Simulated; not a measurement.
# Charge state −1 of N_Cl in KCl (Fm-3m), part 2 of 2

Aim: the structure, spin and electronic states of N_Cl in KCl (Fm-3m) with charge −1. The model is a cell of 54 host atoms with 1 Cl taken out and 1 N put in.

Plane-wave PAW DFT, PBEsol; relaxation and single points of a defect supercell at fixed charge in a uniform background.

So far: Starting point; Geometry, PBEsol.

**2. Geometry, PBEsol (continued)**

Level of this step: plane-wave PAW DFT, PBEsol; relaxation of all atoms of a defect supercell at fixed charge in a uniform background.

Step by step:

```tsv
step	energy less that of the first step (eV)	largest force component (eV/Å)
1	0.0000	0.8123
2	-0.8155	0.4253
3	-1.0483	0.1033
4	-1.0661	0.0391
5	-1.0689	0.0547
6	-1.0760	0.0935
7	-1.0462	0.1594
8	-1.0949	0.0351
9	-1.0970	0.0271
10	-1.0976	0.0128
```

Relaxation step 7 was tried and not accepted.

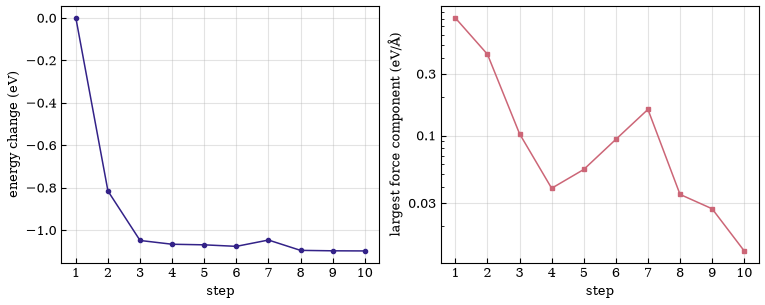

Energy and largest force along the relaxation.

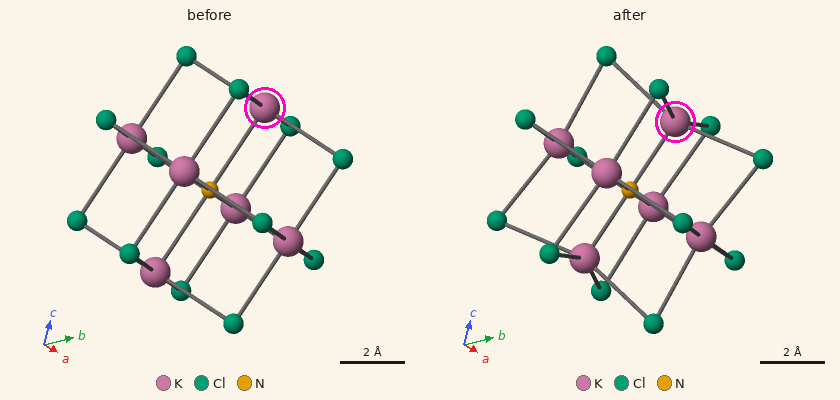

Before and after: the atoms that start within 5 Å of the centre. K35, which moves most, is ringed if it is among them.

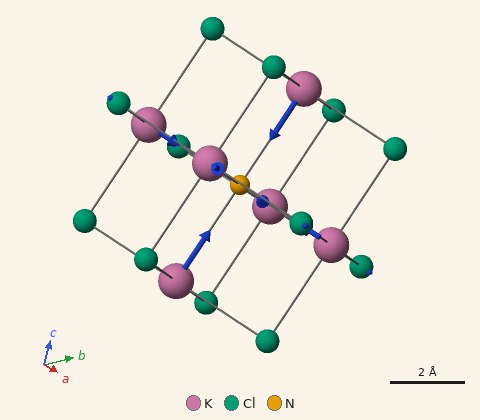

Displacements in the relaxation from the typed sites near the centre, exaggerated, the mean shift taken out; the longest in the cell stands for 0.52 Å.

The atoms that moved most (Å, from the sites as typed, ahead of the random displacement, the mean shift of all atoms taken out):

```tsv
atom	dx	dy	dz	length
K35	-0.523	0.001	0.002	0.523
K45	0.516	-0.003	0.000	0.516
K47	0.001	-0.274	0.001	0.274
K29	-0.004	0.000	0.274	0.274
K33	-0.003	0.271	0.001	0.271
K51	0.001	-0.001	-0.269	0.269
Cl32	0.001	-0.037	0.038	0.053
Cl10	-0.001	-0.036	-0.037	0.052
```

The largest force component ends at 0.0128 eV/Å, within the tolerance of 0.02 eV/Å. The energy fell by 1.10 eV, counted from the randomly displaced start.

Neighbours of N28 at the end:

```tsv
atom	distance (Å)
K35	2.600
K45	2.604
K47	2.848
K33	2.850
K29	2.850
K51	2.850
Cl44	4.434
Cl16	4.435
Cl40	4.435
Cl12	4.437
Cl34	4.438
Cl30	4.439
Cl26	4.439
Cl22	4.441
Cl46	4.465
Cl32	4.466
```

**3. Single point**

The relaxed structure is kept and the sampling changed to a 2×2×2 shifted mesh. This run also reports how far each state near the gap is spread, and the spin density at the nuclei.

The sampling is now a 2×2×2 shifted mesh.

Input file qm1_M1.point/input.yaml:

```yaml
crystal:
  checkpoint: "../qm1_M1.relax.run"
  host: checkpoint
total_charge: -1
basis:
  ecutwfc: 420
  xc_grid: 2
hamiltonian:
  xc: pbesol
kpoints:
  mp_grid: { grid: [2, 2, 2], shift: [0.5, 0.5, 0.5] }
magnetization:
  spin_polarized: true
  initial_magnetization: 1
  spin_locking: { lock_magnetization: hard }
scf:
  occupations: { method: fermi_dirac, width: 0.01 }
  max_iter: 100
output:
  forces: true
  eigenvalues: true
  charged_corrections:
    epsilon: 2.38
    static_epsilon: 5.25
    defect_position: [0.5, 0.5, 0.5]
  eigenstates: { localisation: true }
  populations: true
  efg: {}
checkpoint:
  read: "../qm1_M1.relax.run"
  write: "../qm1_M1.point.run"
  compress: false
  write_wavefunctions: false
  write_every: 100000
```

Started as:

```
dft run input.yaml --threads 4 --pin off --max-ram 14131MiB --backend cpu --events-out ev --progress --plain --runs-dir out
```

Numbers of over 12 decimals in the logs are rounded to 6 here.

What it wrote:

```text
[...]
crystal.checkpoint: the structure is that of <dir>, a `relax` run, at its step 10: its result, under pbesol at a charge of -1 e; 54 atoms read, 0 with a starting moment; crystal.structure_sha256 for this input is
[...]
Crystal: 54 atoms, lattice volume = 1642.389 Å³
Basis set: ecut = 420 eV, 32143 PW (Γ), exchange–correlation on 180×180×180 points (8 copies of the dense FFT grid, shifted against one another)
Bands: 270, of which v1, the nominal top of the filled ones, is band 216 counted from 1 (215 counted from 0)
Symmetry: 1 space group operations
[...]
k-points: 4 of 8 (time reversal used)
[...]
Stability of the state it starts from, as read at its close in the collinear treatment: not read negative (Ritz values of 1 − χ₀K, real part plus size of imaginary part, from 0.23 to 0.93, by its mixing steps under no symmetry); [...]
Starting moments: Σ|m| = 1 μB on 54 of 54 sites; this step starts from the density that it was given
[...]
iter 1 solved again at ethr=1.28e-7 eV; its pass at ethr=3.10e-3 eV (dr2=5.51e-4 eV) is discarded
[...]
SCF iter   7: F=-68986.285971 eV  HF=-68986.285971 eV  |F-HF|=1.25e-8  |Δ(HF+E_count)|=   1.29e-6  Δρ=4.31e-7 (↑3.97e-7 ↓4.31e-7)  dr2=1.32e-8  dr2_m=3.88e-10  M=1.000 μB ∫|m|=1.111 μB  ethr=2.32e-11  ⟨swp⟩=12.9  Hψ=12204  notcnv=0
SCF 1 converged in 7 iterations: F = -68986.285971 eV  dr2 = 1.32e-8
[...]
SCF converged after 7 iterations
[...]
Magnetization: 1.0000 μB (216.0000 up, 215.0000 down)
Absolute magnetization: 1.1118 μB (∫|ρ↑−ρ↓|, with the PAW one-centre terms)
[...]
Per-site moments (μB) at R_I (Å): [(-1.5838488011926266e-5, 1.288802), (-7.624994614542453e-6, 1.289558), (-4.355956406602954e-6, 1.280925), [... 51 left out ...]
Free energy (F): -68986.285971 eV
[...]
Internal energy: -68986.285971 eV  (E = F + TS)
E sigma→0 (E₀):  -68986.285971 eV
Fermi energy:    5.007011 (↑ 5.180723, ↓ 5.007011) eV
[...]
--- Forces (eV/Å), atoms counted from 1 ---
  atom   1  K      0.00067840    -0.00000837    -0.00128634
  atom   2  Cl    -0.00151813    -0.00030918     0.00021579
  [... 19 atoms left out ...]
  atom  22  Cl    -0.00051015    -0.00069370     0.00252071
  [... 5 atoms left out ...]
  atom  28  N     -0.00492455    -0.00120644    -0.00255407
  atom  29  K      0.00423519     0.00041707    -0.00229727
  [... 3 atoms left out ...]
  atom  33  K      0.00490333    -0.00080698     0.00143730
  [... 1 atom left out ...]
  atom  35  K      0.00128023    -0.00287506    -0.00245822
  [... 4 atoms left out ...]
  atom  40  Cl    -0.00268937     0.00001536     0.00111704
  [... 3 atoms left out ...]
  atom  44  Cl    -0.00214437    -0.00044418     0.00141769
  atom  45  K      0.00447136     0.00377120     0.00189888
  [... 1 atom left out ...]
  atom  47  K     -0.00302880     0.00326293    -0.00163076
  [... 3 atoms left out ...]
  atom  51  K     -0.00198212     0.00066507    -0.00157953
  [... 3 atoms left out ...]
  max |Σ_I F_I| component: 8.66e-6 eV/Å
--- PAW observables at the nuclei: V_zz in 10²¹ V/m², potentials from the cell's mean, atoms counted from 1 ---
  [... 42 lines on atoms farther from the defect left out ...]
  atom  22  Cl V_zz =    -0.499832   η = 0.0366   by run symmetry: allowed
            electrostatic potential = -1772.756008 V   contact ρ = 24015.904625 e/Å³   contact ρ_s (e/Å³): all electrons -0.000770, valence -0.000558
  [... 10 lines on atoms farther from the defect left out ...]
  atom  28  N  V_zz =   +11.440498   η = 0.0009   by run symmetry: allowed
[...]
atom  29  K  V_zz =    -1.848194   η = 0.1788   by run symmetry: allowed
[...]
atom  33  K  V_zz =    -1.861713   η = 0.1768   by run symmetry: allowed
[...]
atom  35  K  V_zz =    -0.605127   η = 0.0068   by run symmetry: allowed
[...]
atom  40  Cl V_zz =    -0.501333   η = 0.0504   by run symmetry: allowed
[...]
atom  44  Cl V_zz =    -0.503738   η = 0.0315   by run symmetry: allowed
[...]
atom  45  K  V_zz =    -0.610706   η = 0.0119   by run symmetry: allowed
[...]
atom  47  K  V_zz =    -1.856385   η = 0.1821   by run symmetry: allowed
[...]
atom  51  K  V_zz =    -1.875764   η = 0.1766   by run symmetry: allowed
[...]
--- Charged-cell corrections in eV (Makov–Payne, q = -1.000 e, ε = 2.380 of the electrons, 5.250 with the ions) ---
[...]
E_corr1          = +0.740558  (monopole, q²α_M/2εL)
  F Makov-Payne    = n/a  (the rows are of the electrons' constant alone; dft place-levels tells what screens the charge)
[...]
--- Band table (eV; the first three rows and the last of 8) ---
[...]
[... further k-points left out ...]
--- Löwdin populations: 54 sites ---
  site symbol       q [e]    m [muB]
     0      K      8.2489    -0.0001
     1     Cl      7.7034    -0.0000
  [... 19 atoms left out ...]
    21     Cl      7.7022     0.0004
  [... 5 atoms left out ...]
    27      N      6.2458     1.0003
    28      K      8.2741    -0.0099
  [... 3 atoms left out ...]
    32      K      8.2741    -0.0099
  [... 1 atom left out ...]
    34      K      8.2226     0.0198
  [... 4 atoms left out ...]
    39     Cl      7.7022     0.0005
  [... 3 atoms left out ...]
    43     Cl      7.7021     0.0005
    44      K      8.2229     0.0198
  [... 1 atom left out ...]
    46      K      8.2740    -0.0098
  [... 3 atoms left out ...]
    50      K      8.2741    -0.0098
  [... 3 atoms left out ...]
  spilling = 0.004206 (of n_electrons = 431.000000)
```

Elapsed: 6.1 min, on 4 threads of Arm Neoverse V1, shared host; peak memory 8.1 GiB; 22 min of CPU time.

Under PBEsol at a 2×2×2 shifted mesh the largest force component on this structure is 0.01 eV/Å.

States next to the filling edge at the first k-point, on the run's own zero (eigenstates.tsv). The participation number counts the atoms that a state is spread over, of 54; bands count from 0.

```tsv
spin	band	energy (eV)	occupation	participation	largest share on	share
down	209	0.714	1.00	12.9	Cl18	0.17
down	210	0.759	1.00	18.1	Cl18	0.11
down	211	0.819	1.00	22.4	Cl42	0.07
down	212	0.831	1.00	15.4	Cl18	0.14
down	213	4.714	1.00	1.6	N28	0.79
down	214	4.719	1.00	1.6	N28	0.79
down	215	5.298	0.00	1.7	N28	0.75
down	216	6.127	0.00	53.7	K1	0.02
down	217	7.236	0.00	53.3	Cl2	0.02
down	218	7.483	0.00	50.2	K25	0.03
down	219	7.549	0.00	50.1	K15	0.03
up	210	0.759	1.00	18.1	Cl18	0.11
up	211	0.819	1.00	22.3	Cl42	0.07
up	212	0.831	1.00	15.5	Cl18	0.14
up	213	3.234	1.00	1.4	N28	0.85
up	214	4.223	1.00	1.5	N28	0.82
up	215	4.226	1.00	1.5	N28	0.82
up	216	6.117	0.00	53.6	K1	0.02
up	217	7.225	0.00	53.4	Cl2	0.02
up	218	7.483	0.00	50.3	K25	0.03
up	219	7.548	0.00	50.2	K15	0.03
up	220	7.556	0.00	51.1	K9	0.03
```

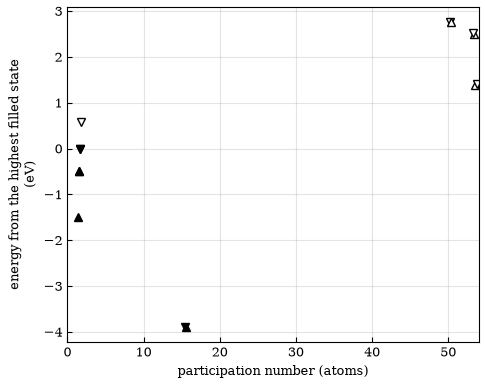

States next to the filling edge at the first k-point: energy against spread. Filled marks are occupied, open marks empty; triangles up and down are the spins.

Under PBEsol at the first k-point of a 2×2×2 shifted mesh, the highest filled state is spin down, spread over 2 of 54 atoms, and the lowest empty one, 0.58 eV above it, is spin down, spread over 2 of 54 atoms.

Löwdin populations of the atoms near the centre, and their excess over far atoms of the same element, which can also hold differences between inequivalent host sites (the log counts sites from 0):

```tsv
atom	distance from the centre (Å)	electrons	excess
N28	0.01	6.246	-
K45	2.60	8.223	-0.021
K35	2.60	8.223	-0.022
K29	2.85	8.274	0.030
K47	2.85	8.274	0.030
K33	2.85	8.274	0.030
K51	2.86	8.274	0.030
Cl40	4.43	7.702	-0.001
```

The largest moments in the atoms' spheres: N28 0.82, K35 0.02, K45 0.02, K29 0.00, K33 0.00, K51 0.00 μB.

Contact couplings A = (2/3) μ0 ge μB gN μN ρs / (2S h), for each element's most abundant magnetic isotope:

```tsv
atom	isotope	distance from the centre (Å)	contact spin density (e/Å³)	A (MHz)
K35	39K	2.60	0.951	29.4
K45	39K	2.60	0.942	29.2
N28	14N	0.01	0.201	9.6
K29	39K	2.85	-0.180	-5.6
K47	39K	2.85	-0.180	-5.6
K33	39K	2.85	-0.180	-5.6
K51	39K	2.86	-0.179	-5.5
Cl10	35Cl	4.47	-0.0175	-1.1
Cl46	35Cl	4.47	-0.0175	-1.1
Cl32	35Cl	4.47	-0.0174	-1.1
```

**4. A twin run**

The first relaxation is repeated from another random start, with a change in its input.

Input file qm1_M1.try0/input.yaml:

```yaml
crystal:
  lattice:
    - [0.0, 3.12148172, 3.12148172]
    - [3.12148172, 0.0, 3.12148172]
    - [3.12148172, 3.12148172, 0.0]
  atoms:
    - { symbol: K, position: [0.0, 0.0, 0.0] }
    - { symbol: Cl, position: [0.5, 0.5, 0.5] }
  supercell: [3, 3, 3]
  defects: [{ substitution: { at: 27, symbol: "N" } }]
total_charge: -1
basis:
  ecutwfc: 420
  xc_grid: 2
hamiltonian:
  xc: pbesol
kpoints:
  mp_grid: { grid: [1, 1, 1], shift: [0.25, 0.25, 0.25] }
magnetization:
  spin_polarized: true
  initial_magnetization: 1
  spin_locking: { lock_magnetization: hard }
scf:
  occupations: { method: fixed }
  max_iter: 100
output:
  forces: true
  charged_corrections:
    epsilon: 2.38
    static_epsilon: 5.25
    defect_position: [0.5, 0.5, 0.5]
relax:
  f_tol: 0.05
  max_steps: 40
  random_displacement: { amplitude: 0.05, seed: 7562 }
```

What it wrote:

```text
[...]
Crystal: 54 atoms, lattice volume = 1642.389 Å³
Basis set: ecut = 420 eV, 32143 PW (Γ), exchange–correlation on 180×180×180 points (8 copies of the dense FFT grid, shifted against one another)
Bands: 270, of which v1, the nominal top of the filled ones, is band 216 counted from 1 (215 counted from 0)
Symmetry: 1 space group operations
k-points: 1
[...]
Starting moments: Σ|m| = 1 μB on 54 of 54 sites
[...]
SCF iter   1: F=—  HF=-69009.345995 eV  |F-HF|=—  |Δ(HF+E_count)|=         —  Δρ=2.48e-2 (↑2.43e-2 ↓2.48e-2)  dr2=6.45e1  dr2_m=5.23e-1  M=1.000 μB ∫|m|=1.051 μB  β_m=0.30  ethr=3.10e-3  ⟨swp⟩=4.0  Hψ=1538  notcnv=0  defer=104
[...]
SCF iter  19: F=-68985.159600 eV  HF=-68985.159600 eV  |F-HF|=6.45e-7  |Δ(HF+E_count)|=   9.20e-6  Δρ=1.36e-5 (↑3.24e-6 ↓1.36e-5)  dr2=1.90e-6  dr2_m=9.33e-7  M=1.000 μB ∫|m|=1.388 μB  ethr=9.62e-10  ⟨swp⟩=4.5  Hψ=1172  notcnv=0
SCF 1 converged in 19 iterations: F = -68985.159600 eV  dr2 = 1.90e-6
[...]
relax step   1: F+E_penalty+E_count = -68985.15960041 eV  Δ(F+E_penalty+E_count) = +0.000e0 eV  max|allowed force component| = 7.597e-1 eV/Å  Δτ_max = 0.0000 Å  (19 SCF iters, dr2 threshold 6.25e-5 eV, accepted)
[...]
relax step   2: F+E_penalty+E_count = -68985.93414332 eV  Δ(F+E_penalty+E_count) = -7.745e-1 eV  max|allowed force component| = 4.350e-1 eV/Å  Δτ_max = 0.1949 Å  (12 SCF iters, dr2 threshold 3.61e-5 eV, accepted)
[...]
[... 1 atom left out ...]
  atom  32  Cl    -0.00038954     0.00171926     0.00086634
  atom  33  K     -0.00708614     0.00758046    -0.00089654
  [... 1 atom left out ...]
  atom  35  K     -0.00283983     0.00519701    -0.00010282
  [... 9 atoms left out ...]
  atom  45  K      0.00826486    -0.00515190     0.00105694
  [... 1 atom left out ...]
  atom  47  K      0.00378086    -0.00450866    -0.00028286
  [... 3 atoms left out ...]
  atom  51  K     -0.00049385    -0.00140660     0.00705491
  [... 3 atoms left out ...]
  max |Σ_I F_I| component: 2.87e-5 eV/Å
--- Charged-cell corrections in eV (Makov–Payne, q = -1.000 e, ε = 5.250) ---
[...]
E_corr1          = +0.335720  (monopole, q²α_M/2εL)
[...]
--- Band table (eV) ---
[...]
--- Relaxed structure (10 steps of the walk, 9 accepted, 0 SCFs on fresh bases) ---
  F+E_penalty+E_count = -68986.23505389 eV   max|allowed force component| = 1.076e-2 eV/Å
  atoms:
    - { symbol: K, position: [0.000506, 0.000505, -0.000480] }
    - { symbol: Cl, position: [0.167448, 0.167511, 0.166641] }
    [... 9 atoms left out ...]
    - { symbol: Cl, position: [0.165383, 0.500245, 0.834683] }
    [... 15 atoms left out ...]
    - { symbol: N, position: [0.500409, 0.500321, 0.499398] }
    - { symbol: K, position: [0.362106, 0.362071, 0.637802] }
    - { symbol: Cl, position: [0.500242, 0.500319, 0.836593] }
    [... 1 atom left out ...]
    - { symbol: Cl, position: [0.500251, 0.835562, 0.164638] }
    - { symbol: K, position: [0.347654, 0.653081, 0.347373] }
    [... 1 atom left out ...]
    - { symbol: K, position: [0.347954, 0.652829, 0.651633] }
    [... 9 atoms left out ...]
    - { symbol: K, position: [0.652935, 0.347538, 0.347400] }
    [... 1 atom left out ...]
    - { symbol: K, position: [0.652902, 0.347914, 0.651722] }
    [... 3 atoms left out ...]
    - { symbol: K, position: [0.638774, 0.638658, 0.361366] }
    [... 3 atoms left out ...]
[key lines of the parts left out:]
SCF converged after 5 iterations
Magnetization: 1.0000 μB (216.0000 up, 215.0000 down)
Free energy (F): -68986.235054 eV
Fermi energy:    4.724070 (↑ 4.234433, ↓ 4.724070) eV
```

Elapsed: 10 min, on 4 threads; peak memory 4.2 GiB; 41 min of CPU time.

What was changed: loose forces. The energy moves by 0.1 meV alone, so this change doesn't matter here.

From the caveats of place-levels on the PBEsol run of this state at a 2×2×2 shifted mesh, each cut to its opening words:

- charge −1 (1 μB): its alignment with the host at atomic sites is doubtful: the cell is too small to show whether the defect's potential has decayed: take a larger one

**5. Outcome**

* charge: −1
* total moment: 1.00 μB, locked in the input
* energy gained in the first finished relaxation of this state as set up: 1.10 eV, from the randomly displaced start
* largest displacement from the ideal sites: 0.52 Å
* neighbours of N28: K 2.60, K 2.60, K 2.85, K 2.85, K 2.85, K 2.85 Å
* correction by place-levels, image charge and alignment (PBEsol): 0.39 eV
* move of N28 off its site: 0.00 Å
* highest filled state at the first k-point: spin down, spread over 2 of 54 atoms
* lowest empty state at the first k-point: 0.58 eV above it, spin down, spread over 2 of 54 atoms
* largest moment in an atom's sphere: 0.82 μB on N28
* largest contact hyperfine coupling: 29 MHz (39K, K35)

**Reading.** At charge −1 the cell relaxes by 1.10 eV from its start (a figure that depends in part on that start) in its first finished relaxation; after the last one (PBEsol) atoms stand up to 0.52 Å from the ideal sites; at the first k-point the highest filled state is spread over 2 of 54 atoms and the lowest empty one lies 0.58 eV above it. place-levels (PBEsol) holds charge −1 at 1 μB, and puts (0/−1) at 3.79 eV and (−1/−2) at 5.10 eV (with band filling) above the valence top, with a gap of 5.10 eV. The energy fell by 1.098 eV from the randomly displaced start; against the sites as typed, K35 ends farthest off, by 0.52 Å, once the mean shift is taken out. Against a neutral run at the same places, place-levels reads the difference in charge as narrow (0.99 Å where it is widest against the cell, wide from 1.87 Å); the carrier so read can be that of either run. What this leaves open: PBEsol makes the gap too small and tends to spread out bound carriers.

[Logs are printed without paths, hosts, clocks, repeated set-up lines and the standing remarks that a program may print on its own settings, such as how far it seeks lower states.]

[Hosts, paths, dates, database ids (printed as entryN), source tags and the programs' standing remarks are cut or masked in the printed files.]

[A defect's name tells the site on which it was built; relaxed atoms can leave that site.]

[For some hosts the program warned that the k-mesh of the response run may be too coarse for force constants and the static dielectric constant; such warnings are not shown here.]
